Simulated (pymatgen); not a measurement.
# How thermal motion changes the powder pattern of Sc₂ZnS₄

Sc₂ZnS₄ in the cubic space group Fd3̄m; a = 10.500 Å (computed by DFT). The lines were computed for Cu Kα radiation (1.5418 Å) by kinematic theory, once with the atoms at rest and then with B factors that average 0.88 Å², 1.77 Å² and 3.53 Å². Each pattern is scaled to its strongest line; the right panel compares each line with its height for atoms at rest, relative to the line at the lowest angle.

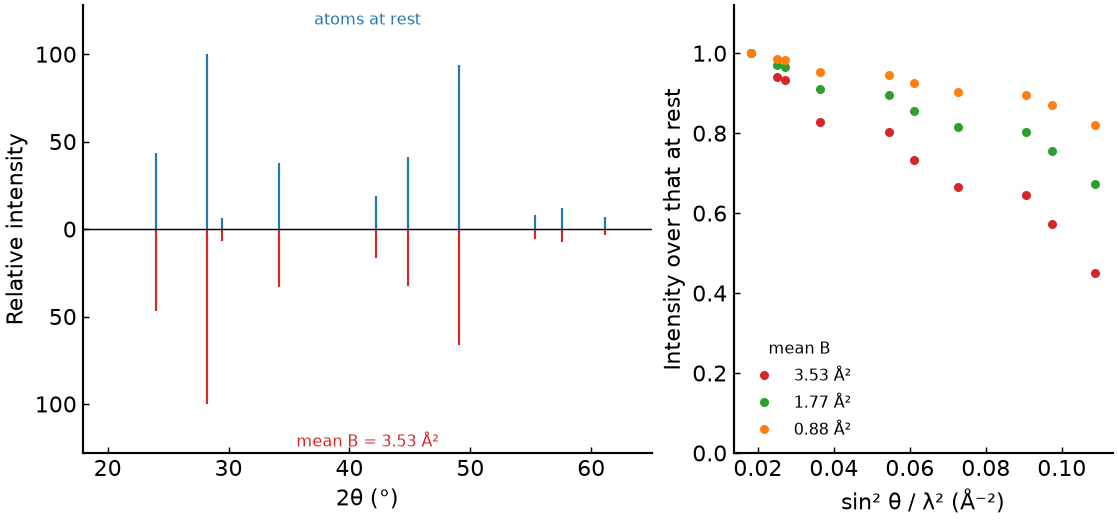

Thermal motion leaves every line where it is and weakens it by exp(−2B sin² θ/λ²), the more the higher the angle. (444) at 61.15°, the line at the highest angle that all runs share, keeps 45 % of its intensity when B averages 3.53 Å², measured against (220) at 23.97°. The formula with that mean B gives 53 %. The difference comes from the atoms' unlike B factors, which weigh differently in each line.

Measured cost of the runs behind these results (pymatgen, X-ray powder pattern, Sc2ZnS4): 4 runs, 1.5 to 1.6 s each, on 1 thread of Arm Neoverse V2, shared host.
